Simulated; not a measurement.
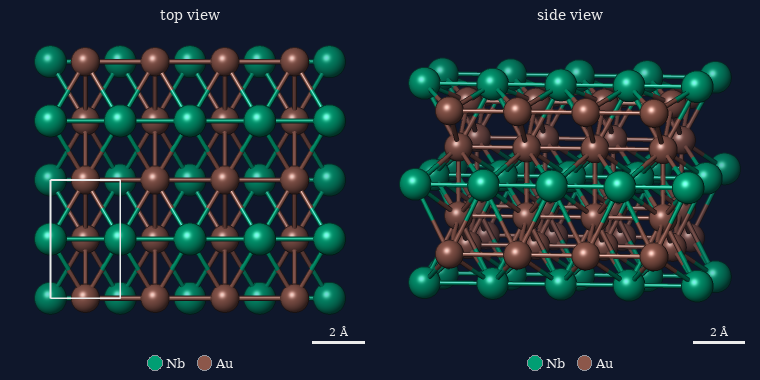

NbAu2(100) (P6/mmm bulk, 7 atomic planes (those closer than 0.6 Å count as one), 8 Å, Nb-terminated, slab composition Nb3Au4), seen from above and from the side.

All numbers here come from DFT PBE, scalar-relativistic, plane waves, PAW. Cutoff 420 eV, 18 × 11 k-points, Gaussian smearing 0.1 eV, dipole correction. The slab is a cut without reconstruction beyond its cell, at the source's lattice constants, with its lower half held fixed and the rest relaxed. No spin polarisation. Spin–orbit coupling is left out; with Au it can shift levels and gaps. The run warns that the functional's potential is rough in the thin density of the vacuum, where the tip is; weak contrasts and barriers may feel it.

The STM signal is simulated in the Tersoff–Hamann approximation. Bias windows are sharp sums over the levels of the k mesh.

Input

```yaml
crystal:
  lattice:
    - [2.73, 0.0, 0.0]
    - [0.0, 4.63000103, 0.0]
    - [0.0, 0.0, 26.0193972449]
  atoms:
    - { symbol: Nb, position: [0.0, 0.5, 0.3458957913] }
    - { symbol: Au, position: [0.5, 0.0, 0.3972638609] }
    - { symbol: Au, position: [0.5, 0.5, 0.4486319304] }
    - { symbol: Nb, position: [0.0, 0.0, 0.5030324042] }
    - { symbol: Au, position: [0.5, 0.5, 0.5534047] }
    - { symbol: Au, position: [0.5, 0.0, 0.6158308639] }
    - { symbol: Nb, position: [0.0, 0.5, 0.6499360084] }
basis:
  ecutwfc: 420.0
  fft_grid_basis: typed
kpoints:
  mp_grid: { grid: [18, 11, 1] }
hamiltonian:
  xc: pbe
  pseudopotentials: { kind: paw }
scf:
  occupations: { method: gaussian, width: 0.1 }
output:
  forces: true
  eigenvalues: true
  band_densities:
    - { e_range: [-2.0, -1.0] }
    - { e_range: [-1.0, -0.5] }
    - { e_range: [-0.5, -0.25] }
    - { e_range: [-0.25, 0.0] }
    - { e_range: [0.0, 0.25] }
    - { e_range: [0.25, 0.5] }
    - { e_range: [0.5, 1.0] }
    - { e_range: [1.0, 1.5] }
  band_residual_tolerance: 1.0e-05
  write_potential: true
  elf: true
  write_density: true
  volumetric_format: npy
efield:
  axis: 3
  dipole_correction: true
  ramp_width: 0.04
checkpoint:
  read: start.run
  write: ck
  compress: false
  write_wavefunctions: false
  write_every: 100000
```

Command:

```sh
dft run input.yaml --threads 1 --pin off --max-ram 2211MiB --backend cpu --events-out ev --progress --plain --runs-dir out
```

Run time of this step alone (it restarts from the relaxed density): 10 min on 1 thread of Arm Neoverse N1, on a shared host, peak memory 1.3 GiB.

What does a constant-current image at a set point of 1.7 × 10⁻⁵ e/Å³ show at −0.25 V?

The brightest spots lie over the sites above the Au atoms 2.5 Å below the top plane and the top Nb atoms; the darkest points are over bridge points of the top Nb atoms (with a hidden Nb atom 3.8 Å below the top plane) and the Au atoms 0.9 Å below the top plane. The corrugation is 19 pm at a mean tip height of 5.0 Å.

What does a constant-current image at a set point of 2.4 × 10⁻⁴ e/Å³ show at +0.50 V?

The brightest spots lie over the top Nb atoms and the sites above the Au atoms 2.5 Å below the top plane; the darkest points are over the Au atoms 0.9 Å below the top plane. The corrugation is 58 pm at a mean tip height of 4.0 Å.

The computed images, with the atoms seen from above drawn over one corner (deeper ones smaller):

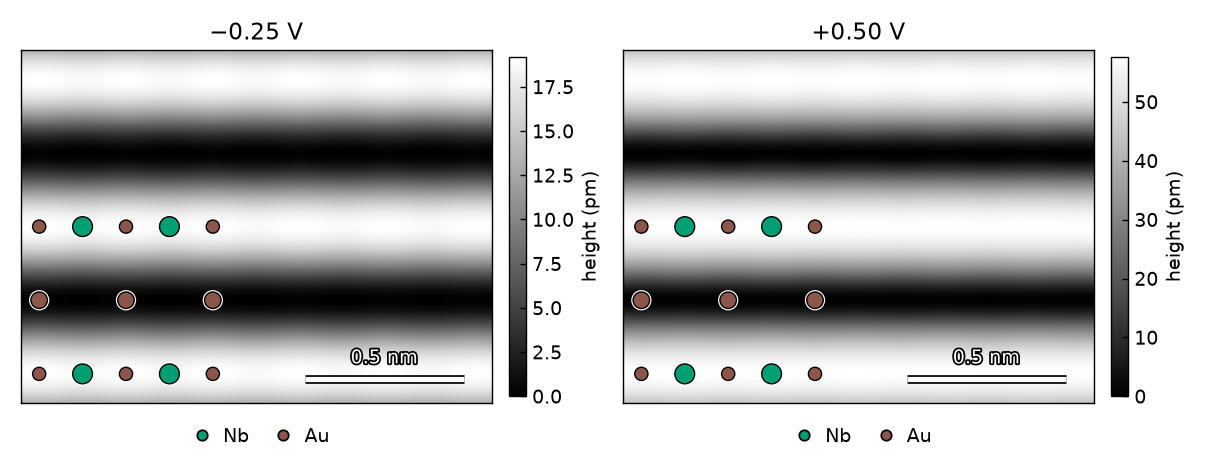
